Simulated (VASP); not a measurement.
# Which native defect does TiSi2 form most easily?, part 5 of 6

Wanted: a map of the native defects of TiSi2, all in one supercell and at one level. The start is a computed cell from the Materials Project.

VASP 6.6.1, plane waves and PAW; the level of theory is named at each step.

So far, formation energy of the neutral defect (eV): step 7 (this defect's formation energies, 35 atoms, defect vacancy …) 3.04.

### 8. Relaxing the defect, 35 atoms, defect Si vacancy

This step: LDA; plane waves and PAW (Ti, Si) (VASP 6.6.1).

System of this step: Ti12Si23. The cell holds 35 atoms: 12 Ti and 23 Si. Cell: a = 7.709 Å, b = 7.709 Å, c = 10.460 Å, α = 76.9°, β = 76.9°, γ = 118.4°. It derives from TiSi2. Nearest the centre at fractional (0.875, 0.375, 0.125): Si20 at 2.48 Å, Si18 at 2.48 Å, Si23 at 2.48 Å, Si19 at 2.48 Å, Ti3 at 2.63 Å, Ti6 at 2.63 Å, Ti7 at 2.63 Å, Ti9 at 2.63 Å.

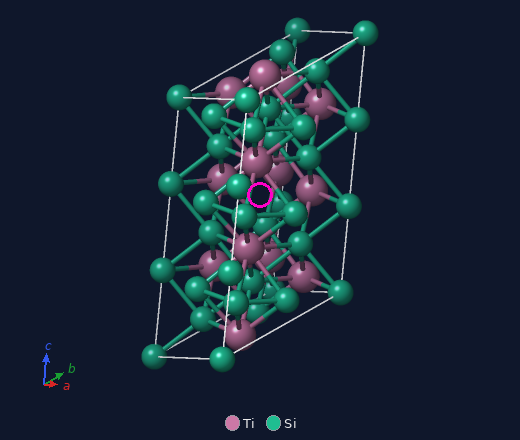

The cell of this step (titanium pink, silicon teal). A ring marks the centre wherever it is empty. Bonds to atoms that aren't drawn are left out. Some periodic images of atoms are drawn too.

INCAR reads:

```
SYSTEM = Ti12Si23
PREC = Normal
ENCUT = 300
EDIFF = 1E-05
NELM = 120
ISMEAR = 1
SIGMA = 0.2
LREAL = Auto
ALGO = Fast
GGA = CA
NBANDS = 96
LASPH = .TRUE.
LORBIT = 11
LWAVE = .FALSE.
LCHARG = .TRUE.
KPAR = 4
NCORE = 2
IBRION = 2
NSW = 50
ISIF = 2
EDIFFG = -0.03
POTIM = 0.4
MAXMIX = 40
ISYM = 2
```

POSCAR reads:

```
Ti12Si23
1.0
    1.7433413960      6.6223680439      3.5401535013
    1.7433413960     -6.6223680439      3.5401535013
   10.4600483760      0.0000000000      0.0000000000
Ti Si
12 23
Direct
    0.5226799000      0.7273201000      0.1250000000
    0.5226799000      0.7273201000      0.4583333300
    0.0226799000      0.2273201000      0.2916666700
    0.5226799000      0.7273201000      0.7916666700
    0.0226799000      0.2273201000      0.6250000000
    0.0226799000      0.2273201000      0.9583333300
    0.9773201000      0.7726799000      0.0416666700
    0.9773201000      0.7726799000      0.3750000000
    0.4773201000      0.2726799000      0.2083333300
    0.9773201000      0.7726799000      0.7083333300
    0.4773201000      0.2726799000      0.5416666700
    0.4773201000      0.2726799000      0.8750000000
    0.8745008300      0.3754991700      0.4583333300
    0.3745008300      0.8754991700      0.2916666700
    0.8745008300      0.3754991700      0.7916666700
    0.3745008300      0.8754991700      0.6250000000
    0.3745008300      0.8754991700      0.9583333300
    0.6254991700      0.1245008300      0.0416666700
    0.6254991700      0.1245008300      0.3750000000
    0.1254991700      0.6245008300      0.2083333300
    0.6254991700      0.1245008300      0.7083333300
    0.1254991700      0.6245008300      0.5416666700
    0.1254991700      0.6245008300      0.8750000000
    0.1847297800      0.0652702200      0.1250000000
    0.1847297800      0.0652702200      0.4583333300
    0.6847297800      0.5652702200      0.2916666700
    0.1847297800      0.0652702200      0.7916666700
    0.6847297800      0.5652702200      0.6250000000
    0.6847297800      0.5652702200      0.9583333300
    0.3152702200      0.4347297800      0.0416666700
    0.3152702200      0.4347297800      0.3750000000
    0.8152702200      0.9347297800      0.2083333300
    0.3152702200      0.4347297800      0.7083333300
    0.8152702200      0.9347297800      0.5416666700
    0.8152702200      0.9347297800      0.8750000000
```

KPOINTS reads:

```
Automatic mesh
0
Gamma
4 4 3
0 0 0
```

The projector-augmented-wave data sets are Ti and Si (LDA family, release 64).

On the command line:

```console
$ mpirun -np 8 vasp_std
```

Log:

```text
[... set-up lines as in an earlier step ...]
 entering main loop
       N       E                     dE             d eps       ncg     rms          rms(c)
DAV:   1     0.631599912517E+03    0.63160E+03   -0.33350E+04  3264   0.827E+02
DAV:   2    -0.157043307881E+03   -0.78864E+03   -0.75350E+03  3264   0.251E+02
DAV:   3    -0.277866680748E+03   -0.12082E+03   -0.11613E+03  4576   0.893E+01
DAV:   4    -0.283333399810E+03   -0.54667E+01   -0.53918E+01  4336   0.203E+01
DAV:   5    -0.283445312334E+03   -0.11191E+00   -0.11151E+00  4288   0.303E+00    0.639E+01
RMM:   6    -0.260842139368E+03    0.22603E+02   -0.14665E+02  3268   0.408E+01    0.121E+01
RMM:   7    -0.261689519594E+03   -0.84738E+00   -0.28052E+01  3333   0.160E+01    0.154E+01
RMM:   8    -0.262049547329E+03   -0.36003E+00   -0.81304E+00  3435   0.554E+00    0.830E+00
RMM:   9    -0.261910702654E+03    0.13884E+00   -0.30249E+00  3266   0.670E+00    0.833E+00
RMM:  10    -0.261871960779E+03    0.38742E-01   -0.16595E+00  3278   0.373E+00    0.597E+00
RMM:  11    -0.261740220279E+03    0.13174E+00   -0.34533E-01  3264   0.266E+00    0.254E+00
RMM:  12    -0.261707468617E+03    0.32752E-01   -0.11904E-01  3357   0.999E-01    0.172E+00
RMM:  13    -0.261706511073E+03    0.95754E-03   -0.19140E-01  3331   0.114E+00    0.109E+00
RMM:  14    -0.261706213573E+03    0.29750E-03   -0.40539E-02  3462   0.611E-01    0.803E-01
RMM:  15    -0.261703345265E+03    0.28683E-02   -0.11177E-02  3280   0.311E-01    0.424E-01
RMM:  16    -0.261703854864E+03   -0.50960E-03   -0.97849E-03  3316   0.230E-01    0.319E-01
RMM:  17    -0.261703645140E+03    0.20972E-03   -0.18197E-03  3273   0.161E-01    0.129E-01
RMM:  18    -0.261703483839E+03    0.16130E-03   -0.79797E-04  3512   0.731E-02    0.698E-02
RMM:  19    -0.261703469159E+03    0.14680E-04   -0.16847E-04  3383   0.303E-02    0.675E-02
RMM:  20    -0.261703471043E+03   -0.18837E-05   -0.27791E-05  2388   0.148E-02
   1 F= -.26170347E+03 E0= -.26169711E+03  d E =-.261703E+03
 curvature:   0.00 expect dE= 0.000E+00 dE for cont linesearch  0.000E+00
 trial: gam= 0.00000 g(F)=  0.140E+00 g(S)=  0.000E+00 ort = 0.000E+00 (trialstep = 0.100E+01)
 search vector abs. value=  0.140E+00
 bond charge predicted
       N       E                     dE             d eps       ncg     rms          rms(c)
DAV:   1    -0.261814855200E+03   -0.11139E+00   -0.21920E+00  3784   0.364E+00    0.776E-01
RMM:   2    -0.261814728179E+03    0.12702E-03   -0.14857E-01  3266   0.147E+00    0.109E+00
RMM:   3    -0.261817643688E+03   -0.29155E-02   -0.53051E-02  3337   0.763E-01    0.753E-01
RMM:   4    -0.261818333103E+03   -0.68942E-03   -0.20448E-02  3541   0.375E-01    0.507E-01
RMM:   5    -0.261814523643E+03    0.38095E-02   -0.20544E-02  3453   0.448E-01    0.291E-01
RMM:   6    -0.261814633693E+03   -0.11005E-03   -0.25078E-03  3307   0.142E-01    0.242E-01
RMM:   7    -0.261814592384E+03    0.41309E-04   -0.12114E-03  3461   0.909E-02    0.751E-02
RMM:   8    -0.261814590508E+03    0.18767E-05   -0.25287E-04  3305   0.569E-02    0.728E-02
RMM:   9    -0.261814599629E+03   -0.91218E-05   -0.10747E-04  3488   0.246E-02    0.557E-02
RMM:  10    -0.261814597166E+03    0.24634E-05   -0.21529E-05  2222   0.156E-02
   2 F= -.26181460E+03 E0= -.26180878E+03  d E =-.111126E+00
[... from here on, the cycles between the ionic steps are left out ...]
   3 F= -.26187639E+03 E0= -.26187209E+03  d E =-.172918E+00
   4 F= -.26191648E+03 E0= -.26191236E+03  d E =-.400937E-01
   5 F= -.26193627E+03 E0= -.26193272E+03  d E =-.598812E-01
   6 F= -.26195179E+03 E0= -.26194862E+03  d E =-.155226E-01
   7 F= -.26195474E+03 E0= -.26195183E+03  d E =-.184675E-01
   8 F= -.26195933E+03 E0= -.26195666E+03  d E =-.459681E-02
   9 F= -.26195961E+03 E0= -.26195700E+03  d E =-.486778E-02
 curvature:  -1.96 expect dE=-0.149E-02 dE for cont linesearch -0.115E-08
 trial: gam= 0.19821 g(F)=  0.760E-03 g(S)=  0.000E+00 ort =-0.198E-05 (trialstep = 0.192E+01)
 search vector abs. value=  0.102E-02
 bond charge predicted
       N       E                     dE             d eps       ncg     rms          rms(c)
DAV:   1    -0.261960543037E+03   -0.94083E-03   -0.54461E-02  3392   0.573E-01    0.692E-02
RMM:   2    -0.261960578334E+03   -0.35297E-04   -0.13455E-03  3280   0.140E-01    0.461E-02
RMM:   3    -0.261960592372E+03   -0.14038E-04   -0.41584E-04  3562   0.598E-02    0.367E-02
RMM:   4    -0.261960585622E+03    0.67506E-05   -0.94513E-05  3341   0.321E-02
  10 F= -.26196059E+03 E0= -.26195803E+03  d E =-.980076E-03
 trial-energy change:   -0.000980  1 .order   -0.000942   -0.001459   -0.000425
 step:   2.7099(harm=  2.7099)  dis= 0.00382  next Energy=  -261.960635 (dE=-0.103E-02)
 reached required accuracy - stopping structural energy minimisation
```

Elapsed: 3.2 min, on 8 MPI ranks of AMD EPYC 7R43, shared host; peak memory 1.8 GiB; 26 min of CPU time.

Parts of OUTCAR (step 8):

```text
   NELECT =     140.0000    total number of electrons

 E-fermi :   8.1290

 k-point     1 :       0.0000    0.0000    0.0000
  band No.  band energies     occupation
    ...
     66       6.9761      2.00000
     67       6.9995      2.00000
     68       7.2368      2.00000
     69       7.7116      2.01194
     70       8.0180      1.79787
     71       8.1998      0.44050
     72       8.7021     -0.00039
     73       9.0652     -0.00000
     74       9.1196     -0.00000
     75       9.1792     -0.00000
    ...

  Total       -4.3489614     -1.9081777     -7.4154168      0.0000000      0.0000000     -0.1760084
  in kB      -14.2068254     -6.2334763    -24.2240667      0.0000000      0.0000000     -0.5749696
  external PRESSURE =     -14.8881228 kB  Pullay stress =       0.0000000 kB

 POSITION                                       TOTAL-FORCE (eV/Angst)
 -----------------------------------------------------------------------------------
      3.48668     -1.35413      4.42519        -0.000000     -0.001005     -0.000000
      6.97191     -1.34914      4.41988        -0.007680     -0.000483     -0.006624
      3.52977     -1.32146      0.87453        -0.008141      0.005169      0.001618
     10.46150     -1.34914      4.43050         0.007680     -0.000483      0.006624
      6.97337     -1.35902      0.88504         0.000000      0.003129     -0.000000
     10.41696     -1.32146      0.89554         0.008141      0.005169     -0.001618
      3.48208      1.31390      6.24590         0.007752     -0.004464     -0.004000
      6.97002      1.34413      6.18712        -0.006101      0.004056      0.003090
      3.49129      1.31390      2.60448        -0.007752     -0.004464      0.004000
     10.46691      1.35342      6.18704        -0.001247      0.003013      0.000429
      6.96651      1.35342      2.66335         0.001247      0.003013     -0.000429
     10.46340      1.34413      2.66326         0.006101      0.004056     -0.003090
      6.94198      3.30568      4.42334        -0.014105     -0.007889     -0.000799
      5.18490     -3.32865      4.39250        -0.002177      0.003205     -0.009149
     10.49143      3.30568      4.42704         0.014105     -0.007889      0.000799
      8.71671     -3.32252      4.42519         0.000000      0.002985     -0.000000
     12.24852     -3.32865      4.45789         0.002177      0.003205      0.009149
      1.84171      3.32609      2.74204         0.011682     -0.003343      0.009362
      5.13417      3.32603      2.71914         0.006429      0.000796     -0.026947
      3.38831     -3.29628      2.56819        -0.011682     -0.003343     -0.009362
      8.71884      3.31837      2.65341         0.002388      0.001961      0.014924
      6.97124     -3.30400      2.65682        -0.002388      0.001961     -0.014924
     10.55590     -3.29634      2.59109        -0.006429      0.000796      0.026947
      1.74334      0.75136      0.88504        -0.000000      0.009430     -0.000000
[...]
-----------------------------------------------------------------------------------
    total drift:                               -0.000000     -0.017858     -0.000000

  FREE ENERGIE OF THE ION-ELECTRON SYSTEM (eV)
  ---------------------------------------------------
  free  energy   TOTEN  =      -261.9605856216 eV

  energy  without entropy=     -261.9529176182  energy(sigma->0) =     -261.95802962

[... 9 parts as in an earlier step ...]

[... 9 further parts left out ...]
```

Relaxation path:

```tsv
step	energy less that of the first step (eV)	largest force (eV/Å)
1	0.0000	0.6013
2	-0.1111	0.4212
3	-0.1729	0.2450
4	-0.2130	0.1698
5	-0.2328	0.1712
6	-0.2483	0.1044
7	-0.2513	0.0748
8	-0.2559	0.0335
9	-0.2561	0.0356
10	-0.2571	0.0277
```

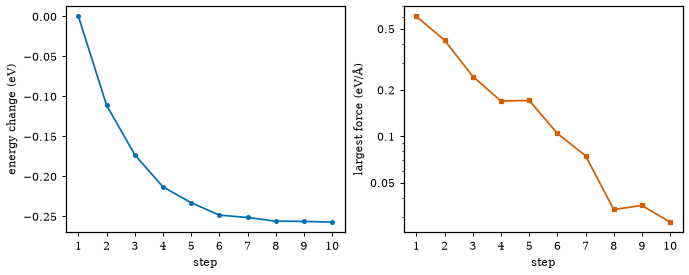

Energy and largest force along the relaxation.

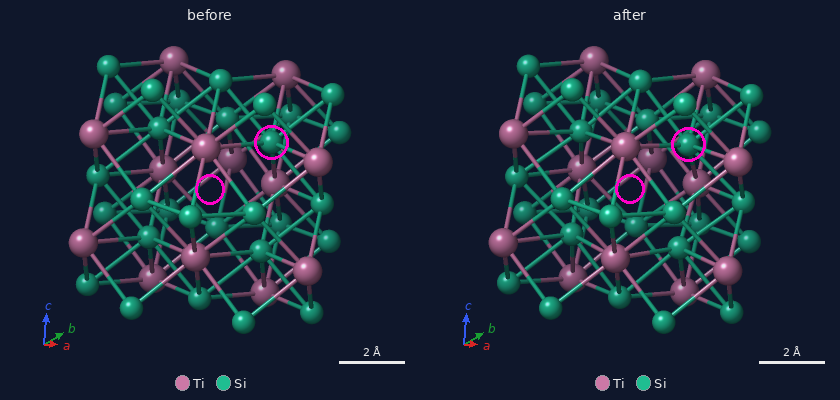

Before and after: the atoms that start within 5 Å of the centre. Si20, which moves most, is ringed if it is among them. A ring with no atom in it marks the empty centre.

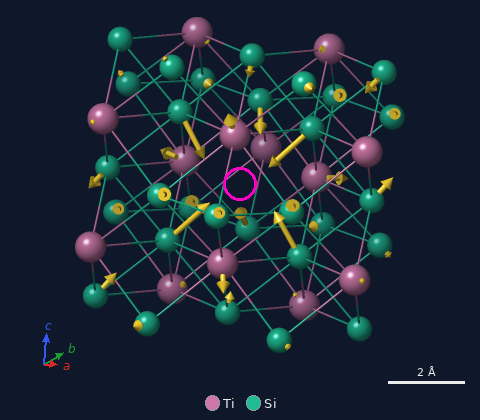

Displacements in the relaxation near the centre, exaggerated; the longest in the cell stands for 0.13 Å. A ring marks the centre wherever it is empty.

The atoms that moved most (Å):

```tsv
atom	dx	dy	dz	length
Si20	-0.098	0.008	-0.087	0.132
Si18	0.098	0.008	0.087	0.132
Si23	0.096	0.008	-0.064	0.116
Si19	-0.096	0.008	0.064	0.116
Si29	0.056	0.064	-0.016	0.087
Si26	-0.056	0.064	0.016	0.087
Ti7	-0.005	-0.041	0.051	0.065
Ti9	0.005	-0.041	-0.051	0.065
```

The relaxed structure:

```
Ti Si
1.0
     1.74334    6.62237    3.54015
     1.74334   -6.62237    3.54015
    10.46005    0.00000    0.00000
Ti Si
12 23
Cartesian
  3.4867 -1.3541 4.4252
  6.9719 -1.3491 4.4199
  3.5298 -1.3215 0.8745
  10.4615 -1.3491 4.4305
  6.9734 -1.3590 0.8850
  10.4170 -1.3215 0.8955
  3.4821 1.3139 6.2459
  6.9700 1.3441 6.1871
  3.4913 1.3139 2.6045
  10.4669 1.3534 6.1870
  6.9665 1.3534 2.6633
  10.4634 1.3441 2.6633
  6.9420 3.3057 4.4233
  5.1849 -3.3286 4.3925
  10.4914 3.3057 4.4270
  8.7167 -3.3225 4.4252
  12.2485 -3.3286 4.4579
  1.8417 3.3261 2.7420
  5.1342 3.3260 2.7191
  3.3883 -3.2963 2.5682
  8.7188 3.3184 2.6534
  6.9712 -3.3040 2.6568
  10.5559 -3.2963 2.5911
  1.7433 0.7514 0.8850
  5.2425 0.7870 0.8729
  5.1739 0.8554 4.4409
  8.7043 0.7870 0.8972
  8.7167 0.7913 4.4252
  12.2595 0.8554 4.4095
  1.7504 -0.8461 2.6494
  5.2298 -0.7600 2.6718
  5.2230 -0.8461 6.2010
  8.7096 -0.7969 2.6642
  8.7238 -0.7969 6.1861
  12.2036 -0.7600 6.1785
```

This step gave:

```
electronic cycles       : 82
free energy (TOTEN)     : -261.9606 eV
energy at zero smearing : -261.9580 eV
Fermi energy            : 8.129 eV
```

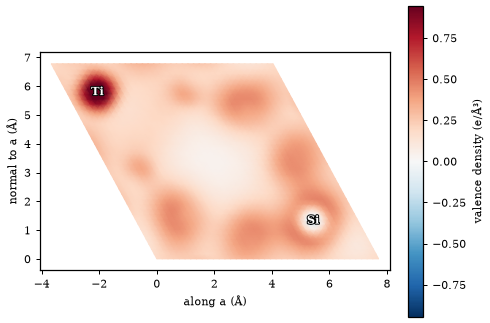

Valence density in the ab plane at fractional z = 0.125, through the centre, with atoms of Ti and Si within 0.45 Å of it. It is the smooth field of the valence electrons, not physical close to the nuclei.

The run ended after 10 ionic steps, 0.257 eV below its first step, once the forces on the free atoms met EDIFFG = -0.03.

The 8 first neighbours (Si and Ti) lie 2.56 Å from the site on average (2.48 to 2.63) in the perfect crystal and 2.53 Å on average after the relaxation (-1.2 %, spread from 2.35 to 2.70 Å).

### 9. This defect's formation energies, 35 atoms, defect vacancy, element Si

This step: point defect, LDA; plane waves and PAW (VASP 6.6.1).

This step runs nothing: it gathers the runs above.

This step gave:

| Quantity | Value |
| --- | --- |
| formation energy of the neutral defect | 1.591 eV |

Formation energy:

```tsv
formation energy (eV)	largest move (Å)
1.591	0.1315
```

The formation energy is the energy of the relaxed defect cell less that of the perfect cell, with each removed atom booked to its reference and each added atom taken from it.

References, in eV an atom: Si -5.958 (crystal Fd-3m) and Ti -8.531 (crystal P6_3/mmc). They were run at the supercell's cutoff and functional, without U, and count each element from its own phase.

(Continued in part 6 of 6.)

[Lines on the potential files, build, host, timing and source positions are cut from VASP's logs without a mark.]

[Logs are printed without paths, hosts, clocks, repeated set-up lines and the standing remarks that a program may print on its own settings, such as how far it seeks lower states.]

[Hosts, paths, dates, database ids (printed as entryN), source tags and the programs' standing remarks are cut or masked in the printed files.]

[Runs that stopped without an error message from VASP are left out.]

[In band tables of VASP the shares of atoms and orbitals are scaled to a sum of 1 inside the atoms' spheres.]
